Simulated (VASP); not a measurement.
# In2Ni3Se2: the relaxed cell at several levels, part 2 of 4

Wanted: equilibrium cells of In2Ni3Se2 at many levels, with their cost. The start is a computed cell from the Materials Project.

VASP 6.6.1, plane waves and PAW; the level of theory is named at each step.

Still holding for the runs below: The k-mesh is coarse for a metal.

So far. Step 2 (Relaxation with LDA): It ends with a largest force of 0.002 eV/Å and a pressure of 0.00 GPa. The conventional cell has a = 5.294 and c = 13.979 Å.

### Step 3. Relaxation with PBEsol

This step: PBEsol, spin-polarised from a ferromagnetic start; plane waves and PAW (In_d, Ni, Se) (VASP 6.6.1).

PBEsol restores the gradient expansion of exchange and is tuned for the cells of solids.

Contents of INCAR:

```
SYSTEM = In2Ni3Se2
PREC = Accurate
ENCUT = 520
EDIFF = 1E-06
NELM = 100
ISMEAR = -1
SIGMA = 0.05
LREAL = .FALSE.
ALGO = Normal
GGA = PS
NBANDS = 47
ISPIN = 2
MAGMOM = 0 0 1 1 1 0 0
LASPH = .TRUE.
LMAXMIX = 4
LORBIT = 11
LWAVE = .FALSE.
LCHARG = .FALSE.
KPAR = 8
IBRION = 2
NSW = 60
ISIF = 3
EDIFFG = -0.01
```

Contents of POSCAR:

```
In2Ni3Se2
1.0
    2.7100825649      1.5646668984      4.7174557328
   -2.7100825649      1.5646668984      4.7174557328
    0.0000000000     -3.1293337967      4.7174557328
In Ni Se
2 3 2
Direct
    0.0000000000      0.0000000000      0.0000000000
    0.5000000000      0.5000000000      0.5000000000
    0.0000000000      0.0000000000      0.5000000000
    0.0000000000      0.5000000000      0.0000000000
    0.5000000000      0.0000000000      0.0000000000
    0.2827914800      0.2827914800      0.2827914800
    0.7172085200      0.7172085200      0.7172085200
```

Contents of KPOINTS:

```
Automatic mesh
0
Gamma
5 5 5
0 0 0
```

Potentials, in the order of the species: In_d, Ni and Se (PBE family, release 64).

Command:

```
mpirun -np 8 vasp_std
```

Output:

```text
[banner, memory and clock lines left out]
running    8 mpi-ranks, on    1 nodes
 distrk:  each k-point on    1 cores,    8 groups
 distr:  one band on    1 cores,    1 groups

 POSCAR found type information on POSCAR InNiSe
 POSCAR found :  3 types and       7 ions
 [... a notice as in an earlier step ...]

 [... a notice as in an earlier step ...]

 LDA part: xc-table for (Slater+PW92), standard interpolation
 POSCAR, INCAR and KPOINTS ok, starting setup
 FFT: planning ... GRIDC
 FFT: planning ... GRID_SOFT
 FFT: planning ... GRID
 WAVECAR not read
 entering main loop
       N       E                     dE             d eps       ncg     rms          rms(c)
DAV:   1     0.635140013946E+03    0.63514E+03   -0.29449E+04  3572   0.186E+03
DAV:   2     0.496757207509E+02   -0.58546E+03   -0.55910E+03  3572   0.455E+02
DAV:   3    -0.327382848869E+02   -0.82414E+02   -0.78975E+02  3881   0.182E+02
DAV:   4    -0.371895385403E+02   -0.44513E+01   -0.44074E+01  4185   0.420E+01
DAV:   5    -0.373513151346E+02   -0.16178E+00   -0.16173E+00  5218   0.785E+00    0.197E+01
DAV:   6    -0.426024723898E+02   -0.52512E+01   -0.41835E+01  4385   0.842E+01    0.265E+01
DAV:   7    -0.346129089858E+02    0.79896E+01   -0.16451E+01  4547   0.640E+01    0.552E+00
DAV:   8    -0.346514137162E+02   -0.38505E-01   -0.27054E+00  5297   0.146E+01    0.375E+00
DAV:   9    -0.345577784894E+02    0.93635E-01   -0.61526E-01  4436   0.799E+00    0.114E+00
DAV:  10    -0.345599451592E+02   -0.21667E-02   -0.32544E-02  4171   0.143E+00    0.962E-01
DAV:  11    -0.345589602722E+02    0.98489E-03   -0.34022E-03  5337   0.414E-01    0.678E-01
DAV:  12    -0.345582311385E+02    0.72913E-03   -0.21728E-03  5521   0.564E-01    0.884E-02
DAV:  13    -0.345583068005E+02   -0.75662E-04   -0.63122E-04  4090   0.153E-01    0.744E-02
DAV:  14    -0.345583104354E+02   -0.36349E-05   -0.28175E-05  4521   0.443E-02    0.471E-02
DAV:  15    -0.345583074917E+02    0.29437E-05   -0.14332E-05  5091   0.304E-02    0.146E-02
DAV:  16    -0.345583083271E+02   -0.83540E-06   -0.40792E-06  3413   0.188E-02
   1 F= -.34558308E+02 E0= -.34543288E+02  d E =-.345583E+02  mag=     0.0008
 curvature:   0.00 expect dE= 0.000E+00 dE for cont linesearch  0.000E+00
 trial: gam= 0.00000 g(F)=  0.241E-03 g(S)=  0.560E-01 ort = 0.000E+00 (trialstep = 0.100E+01)
 search vector abs. value=  0.562E-01
 bond charge predicted
       N       E                     dE             d eps       ncg     rms          rms(c)
DAV:   1    -0.358803850569E+02   -0.13221E+01   -0.16924E+01  4092   0.492E+01    0.103E+01
DAV:   2    -0.377748125615E+02   -0.18944E+01   -0.16346E+01  3948   0.548E+01    0.147E+01
DAV:   3    -0.345846681737E+02    0.31901E+01   -0.71826E+00  4158   0.421E+01    0.154E+00
DAV:   4    -0.345953728296E+02   -0.10705E-01   -0.72019E-01  4699   0.657E+00    0.178E+00
DAV:   5    -0.345734841985E+02    0.21889E-01   -0.13014E-01  4382   0.412E+00    0.594E-01
DAV:   6    -0.345727951801E+02    0.68902E-03   -0.97281E-03  4578   0.710E-01    0.382E-01
DAV:   7    -0.345723447770E+02    0.45040E-03   -0.15125E-03  6305   0.446E-01    0.134E-01
DAV:   8    -0.345722858382E+02    0.58939E-04   -0.50270E-04  4552   0.235E-01    0.389E-02
DAV:   9    -0.345722791192E+02    0.67190E-05   -0.91954E-05  4366   0.517E-02    0.207E-02
DAV:  10    -0.345722781519E+02    0.96721E-06   -0.71352E-06  4496   0.243E-02
   2 F= -.34572278E+02 E0= -.34557274E+02  d E =-.139698E-01  mag=    -0.0000
[...]
3 F= -.34577230E+02 E0= -.34562236E+02  d E =-.189216E-01  mag=     0.0000
[...]
4 F= -.34583951E+02 E0= -.34568083E+02  d E =-.672083E-02  mag=    -0.0000
 trial-energy change:   -0.006721  1 .order   -0.006738   -0.010240   -0.003237
 step:   1.3740(harm=  1.3643)  dis= 0.02058  next Energy=   -34.584714 (dE=-0.748E-02)
 bond charge predicted
       N       E                     dE             d eps       ncg     rms          rms(c)
DAV:   1    -0.345902620777E+02   -0.63113E-02   -0.16446E-01  4379   0.335E+00    0.669E-01
DAV:   2    -0.345974030830E+02   -0.71410E-02   -0.79181E-02  4450   0.352E+00    0.962E-01
DAV:   3    -0.345851952393E+02    0.12208E-01   -0.32609E-02  4278   0.250E+00    0.175E-01
DAV:   4    -0.345847837930E+02    0.41145E-03   -0.26499E-03  4450   0.407E-01    0.758E-02
DAV:   5    -0.345847233597E+02    0.60433E-04   -0.29686E-04  5074   0.208E-01    0.341E-02
DAV:   6    -0.345847218831E+02    0.14766E-05   -0.12216E-04  4242   0.106E-01    0.159E-02
DAV:   7    -0.345847217024E+02    0.18070E-06   -0.11985E-05  4565   0.288E-02    0.125E-02
DAV:   8    -0.345847217972E+02   -0.94823E-07   -0.26353E-06  3288   0.186E-02
   5 F= -.34584722E+02 E0= -.34568459E+02  d E =-.749185E-02  mag=     0.0000
 curvature:  -0.81 expect dE=-0.422E-04 dE for cont linesearch -0.768E-05
 trial: gam=-0.00088 g(F)=  0.575E-05 g(S)=  0.461E-04 ort = 0.352E-03 (trialstep = 0.102E+01)
 search vector abs. value=  0.513E-04
 reached required accuracy - stopping structural energy minimisation
```

Run time: 5.1 min. Hardware: 8 MPI ranks of AMD EPYC 7R43, shared host; peak memory 3.4 GiB.

OUTCAR, selected parts (step 3):

```text
The static configuration has the point symmetry D_3d.

 Found     19 irreducible k-points:

   NELECT =      68.0000    total number of electrons

 E-fermi :   8.1547

 spin component 1
 k-point     1 :       0.0000    0.0000    0.0000
  band No.  band energies     occupation
    ...
     32       6.9979      1.00000
     33       6.9979      1.00000
     34       7.6108      0.99998
     35       7.7578      0.99964
     36       7.7578      0.99964
     37       8.3446      0.02192
     38       8.6553      0.00004
     39      11.8347      0.00000
     40      11.8347      0.00000
     41      13.4317      0.00000
    ...

 k-point     2 :       0.2000   -0.0000    0.0000
  band No.  band energies     occupation
    ...
     31       6.8079      1.00000
     32       7.0922      1.00000
     33       7.2763      1.00000
     34       7.8581      0.99735
     35       8.0021      0.95489
     36       8.2280      0.18765
     37       8.8993      0.00000
     38       9.8701      0.00000
     39      12.1301      0.00000
     40      12.1418      0.00000
    ...

 k-point     3 :       0.4000    0.0000    0.0000
  band No.  band energies     occupation
    ...
     30       6.7278      1.00000
     31       6.9169      1.00000
     32       6.9684      1.00000
     33       7.8225      0.99870
     34       8.0813      0.81295
     35       8.4753      0.00164
     36       9.3609      0.00000
     37       9.5763      0.00000
     38      10.7660      0.00000
     39      11.6230      0.00000
    ...

 k-point     4 :       0.2000    0.2000    0.0000
  band No.  band energies     occupation
    ...
     30       6.8139      1.00000
     31       6.9529      1.00000
     32       7.0761      1.00000
     33       7.1722      1.00000
     34       7.6106      0.99998
     35       8.4408      0.00326
     36       8.8130      0.00000
     37       9.0096      0.00000
     38       9.7734      0.00000
     39      11.6831      0.00000
    ...

  Total       -0.0372991     -0.0372991     -0.0625435      0.0000000     -0.0000000      0.0000000
  in kB       -0.5124357     -0.5124357     -0.8592561      0.0000000     -0.0000000      0.0000000
  external PRESSURE =      -0.6280425 kB  Pullay stress =       0.0000000 kB

  energy-cutoff  :      520.00
  volume of cell :      116.62
      direct lattice vectors                 reciprocal lattice vectors
     2.675356457  1.544617771  4.703444147     0.186890984  0.107901560  0.070870052
    -2.675356457  1.544617771  4.703444147    -0.186890984  0.107901560  0.070870052
    -0.000000000 -3.089235541  4.703444147     0.000000000 -0.215803119  0.070870052

 POSITION                                       TOTAL-FORCE (eV/Angst)
 -----------------------------------------------------------------------------------
     -0.00000      0.00000      0.00000        -0.000000      0.000000      0.000000
     -0.00000      0.00000      7.05517        -0.000000      0.000000     -0.000000
     -0.00000     -1.54462      2.35172         0.000000      0.000000      0.000000
     -1.33768      0.77231      2.35172        -0.000000      0.000000      0.000000
      1.33768      0.77231      2.35172        -0.000000      0.000000      0.000000
     -0.00000      0.00000      4.01250        -0.000000      0.000000      0.007721
     -0.00000      0.00000     10.09783         0.000000     -0.000000     -0.007721
 -----------------------------------------------------------------------------------
    total drift:                               -0.000000      0.000000     -0.000000

  FREE ENERGIE OF THE ION-ELECTRON SYSTEM (eV)
  ---------------------------------------------------
  free  energy   TOTEN  =       -34.5847217972 eV

  energy  without entropy=      -34.5521953780  energy(sigma->0) =      -34.56845859

 total charge
# of ion       s       p       d       tot
------------------------------------------
    1        0.876   0.554   9.885  11.315
    2        0.931   0.620   9.888  11.438
    3        0.433   0.505   8.469   9.406
    4        0.433   0.505   8.469   9.406
    5        0.433   0.505   8.469   9.406
    6        1.467   2.326   0.091   3.884
    7        1.467   2.326   0.091   3.884
--------------------------------------------------
tot          6.038   7.342  45.362  58.741

 magnetization (x)
# of ion       s       p       d       tot
------------------------------------------
    1       -0.000  -0.000  -0.000  -0.000
    2       -0.000  -0.000  -0.000  -0.000
    3        0.000   0.000   0.000   0.000
    4        0.000   0.000   0.000   0.000
    5        0.000   0.000   0.000   0.000
    6       -0.000   0.000  -0.000   0.000
    7       -0.000   0.000  -0.000   0.000
--------------------------------------------------
tot         -0.000   0.000  -0.000  -0.000

[... 8 parts as in an earlier step ...]

[... 4 further parts left out ...]
```

The PAW data sets were made with PBE, which is usual practice but a small mismatch for other functionals.

The steps of the relaxation:

```csv
step,energy less that of the first step (eV),largest force (eV/Å),pressure (GPa),volume (Å³)
1,0.0000,0.0499,-2.17,120.02
2,-0.0140,0.4339,1.27,116.04
3,-0.0189,0.3009,0.12,117.36
4,-0.0256,0.0997,0.06,116.86
5,-0.0264,0.0077,-0.06,116.62
```

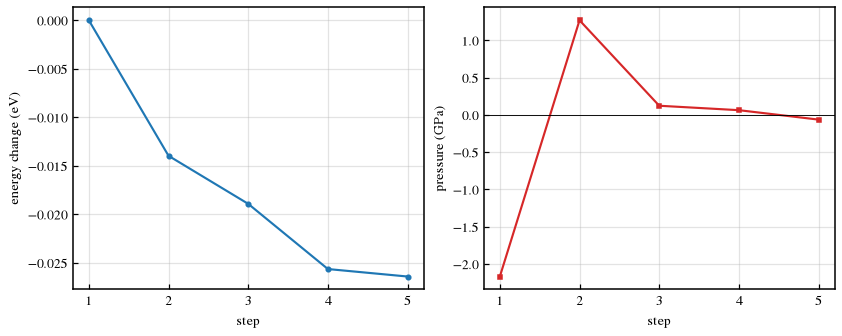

Energy and pressure along the relaxation.

```csv
"conventional cell, symmetrised",before,after,change
a (Å),5.420,5.351,-1.3 %
b (Å),5.420,5.351,-1.3 %
c (Å),14.152,14.110,-0.3 %
volume (Å³/atom),17.15,16.66,-2.8 %
```

The atoms that moved most (Å, as changes of fractional coordinates times the final cell):

```csv
atom,dx,dy,dz,length
Se6,0.000,0.000,0.022,0.022
Se7,0.000,0.000,-0.022,0.022
```

Final coordinates:

```xyz
7
Lattice="2.6754 1.5446 4.7034 -2.6754 1.5446 4.7034 0.0000 -3.0892 4.7034" Properties=species:S:1:pos:R:3 pbc="T T T"
In    0.0000    0.0000    0.0000
In    0.0000    0.0000    7.0552
Ni    0.0000   -1.5446    2.3517
Ni   -1.3377    0.7723    2.3517
Ni    1.3377    0.7723    2.3517
Se    0.0000    0.0000    4.0125
Se    0.0000    0.0000   10.0978
```

Numbers from this step:

```
free energy (TOTEN)             : -34.58 eV
energy at zero smearing         : -34.57 eV
Fermi energy                    : 8.155 eV
pressure                        : -0.06280 GPa
SCF cycles over all ionic steps : 52
```

It ends at 16.66 Å³/atom, -2.8 % from the start, with -0.06 GPa left. The conventional cell has a = 5.351 and c = 14.110 Å.

### Step 4. Relaxation with r2SCAN

This step: r2SCAN, spin-polarised from a ferromagnetic start; plane waves and PAW (In_d, Ni, Se) (VASP 6.6.1).

r2SCAN adds the kinetic-energy density, costs more than a GGA and is run with LASPH.

INCAR, as its differences from that of step 3:

```diff
@@ -9,3 +9,4 @@
 ALGO = Normal
-GGA = PS
+METAGGA = R2SCAN
+LASPH = .TRUE.
 NBANDS = 47
@@ -13,3 +14,2 @@
 MAGMOM = 0 0 1 1 1 0 0
-LASPH = .TRUE.
 LMAXMIX = 4
```

POSCAR is that of step 3.

KPOINTS is that of step 3.

Command:

```
mpirun -np 8 vasp_std
```

Output:

```text
[banner, memory and clock lines left out]
running    8 mpi-ranks, on    1 nodes
[...]
[... a notice as in an earlier step ...]

 [... a notice as in an earlier step ...]

 LDA part: xc-table for (None), standard interpolation
 POSCAR, INCAR and KPOINTS ok, starting setup
[...]
entering main loop
       N       E                     dE             d eps       ncg     rms          rms(c)
DAV:   1     0.565588589558E+03    0.56559E+03   -0.30357E+04  3572   0.192E+03
DAV:   2    -0.345262557581E+02   -0.60011E+03   -0.57312E+03  3572   0.467E+02
DAV:   3    -0.120722884430E+03   -0.86197E+02   -0.82682E+02  3909   0.188E+02
DAV:   4    -0.125344063883E+03   -0.46212E+01   -0.45792E+01  4169   0.433E+01
[...]
DAV:  18    -0.112205306672E+03   -0.18833E-05   -0.75686E-06  3472   0.226E-02    0.441E-03
DAV:  19    -0.112205307707E+03   -0.10346E-05   -0.87050E-06  3672   0.234E-02    0.309E-03
DAV:  20    -0.112205308191E+03   -0.48384E-06   -0.37682E-06  2954   0.139E-02
   1 F= -.11220531E+03 E0= -.11219354E+03  d E =-.112205E+03  mag=     0.0002
[... from here on, the cycles between the ionic steps are left out ...]
   2 F= -.11220622E+03 E0= -.11219469E+03  d E =-.913560E-03  mag=     0.0000
   3 F= -.11220649E+03 E0= -.11219524E+03  d E =-.118208E-02  mag=     0.0000
   4 F= -.11220652E+03 E0= -.11219521E+03  d E =-.120864E-02  mag=     0.0000
   5 F= -.11220651E+03 E0= -.11219518E+03  d E =-.120577E-02  mag=     0.0000
[...]
reached required accuracy - stopping structural energy minimisation
```

It took 15 min on 8 MPI ranks; peak memory 3.6 GiB.

From OUTCAR (step 4):

```text
  Total       -0.0621847     -0.0621847      0.0300262      0.0000000      0.0000000      0.0000000
  in kB       -0.8267003     -0.8267003      0.3991759      0.0000000      0.0000000      0.0000000
  external PRESSURE =      -0.4180749 kB  Pullay stress =       0.0000000 kB

 POSITION                                       TOTAL-FORCE (eV/Angst)
 -----------------------------------------------------------------------------------
      0.00000     -0.00000      0.00000        -0.000000      0.000000      0.000000
      0.00000      0.00000      7.09183        -0.000000     -0.000000      0.000000
      0.00000     -1.56615      2.36394        -0.000000      0.000000      0.000000
     -1.35633      0.78308      2.36394         0.000000      0.000000      0.000000
      1.35633      0.78308      2.36394        -0.000000     -0.000000      0.000000
      0.00000      0.00000      4.00196        -0.000000     -0.000000     -0.006529
      0.00000      0.00000     10.18170        -0.000000      0.000000      0.006529
 -----------------------------------------------------------------------------------
    total drift:                               -0.000000      0.000000     -0.000000

  FREE ENERGIE OF THE ION-ELECTRON SYSTEM (eV)
  ---------------------------------------------------
  free  energy   TOTEN  =      -112.2065139651 eV

  energy  without entropy=     -112.1838383759  energy(sigma->0) =     -112.19517617

 magnetization (x)
# of ion       s       p       d       tot
------------------------------------------
    1        0.000  -0.000  -0.000  -0.000
    2        0.000  -0.000  -0.000   0.000
    3        0.000  -0.000   0.000   0.000
    4        0.000  -0.000   0.000   0.000
    5        0.000  -0.000   0.000   0.000
    6        0.000   0.000  -0.000   0.000
    7        0.000   0.000  -0.000   0.000
--------------------------------------------------
tot          0.000   0.000   0.000   0.000

[... 2 parts as in an earlier step ...]

[... 2 further parts left out ...]
[key lines of the parts left out:]
E-fermi :   7.8385
```

Step by step:

```csv
step,energy less that of the first step (eV),largest force (eV/Å),pressure (GPa),volume (Å³)
1,0.0000,0.0999,0.14,120.02
2,-0.0009,0.0489,0.06,120.29
3,-0.0012,0.0151,-0.04,120.62
4,-0.0012,0.0000,-0.06,120.55
5,-0.0012,0.0065,-0.04,120.52
```

```csv
"conventional cell, symmetrised",before,after,change
a (Å),5.420,5.425,+0.1 %
b (Å),5.420,5.425,+0.1 %
c (Å),14.152,14.184,+0.2 %
volume (Å³/atom),17.15,17.22,+0.4 %
```

The relaxed structure:

```cif
data_structure
_symmetry_space_group_name_H-M 'P 1'
_symmetry_Int_Tables_number 1
_cell_length_a 5.6714
_cell_length_b 5.6714
_cell_length_c 5.6714
_cell_angle_alpha 57.150
_cell_angle_beta 57.150
_cell_angle_gamma 57.150
_cell_volume 120.52
loop_
_atom_site_label
_atom_site_type_symbol
_atom_site_fract_x
_atom_site_fract_y
_atom_site_fract_z
_atom_site_occupancy
In1 In 0.00000 0.00000 0.00000 1
In2 In 0.50000 0.50000 0.50000 1
Ni3 Ni 0.00000 0.00000 0.50000 1
Ni4 Ni 0.00000 0.50000 0.00000 1
Ni5 Ni 0.50000 0.00000 0.00000 1
Se6 Se 0.28215 0.28215 0.28215 1
Se7 Se 0.71785 0.71785 0.71785 1
```

It ends at 17.22 Å³/atom, +0.4 % from the start, with -0.04 GPa left. The conventional cell has a = 5.425 and c = 14.184 Å.

(Part 2 of 4 ends here.)

[Lines on the potential files, build, host, timing and source positions are cut from VASP's logs without a mark.]

[Logs are printed without paths, hosts, clocks, repeated set-up lines and the standing remarks that a program may print on its own settings, such as how far it seeks lower states.]

[Hosts, paths, dates, database ids (printed as entryN), source tags and the programs' standing remarks are cut or masked in the printed files.]

[A measured line is paired with the nearest computed mode of its activity, which favours agreement.]

[In band tables of VASP the shares of atoms and orbitals are scaled to a sum of 1 inside the atoms' spheres.]
